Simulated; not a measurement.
# The band structure of MoS₂, by element

Two layers of MoS₂, with a = 3.169 Å in the plane. A PBE calculation with spin–orbit coupling by the program (a plane-wave cutoff of 420 eV and 12 × 12 × 1 k-points). The size of the dots shows how much of each state lies on each element, as shares of the weight projected on atoms.

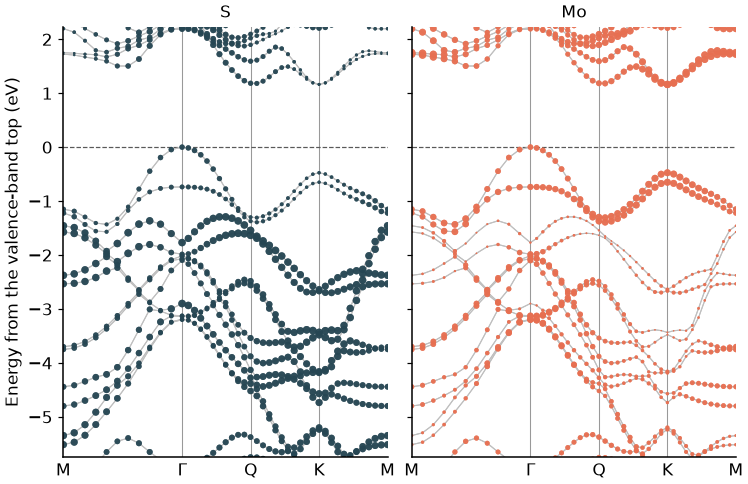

At the valence-band top, at Γ, 52 % of the weight lies on Mo and 48 % on S. At the conduction-band bottom, at K, 86 % of the weight lies on Mo and 14 % on S. On the lines shown, the highest filled state is at Γ, the lowest empty one at K. That makes an indirect gap of 1.16 eV. Vertical transitions start at 1.64 eV, at K. Gaps from PBE tend to fall short of measured ones, often by a third or more.

The run (SCF, fields at the nuclei and bands, PBE+D3(BJ), spin-orbit, MoS2, 6 atoms, k-mesh 12×12×1, cutoff 420 eV) took 92 s on 4 threads of Arm Neoverse V1, shared host.
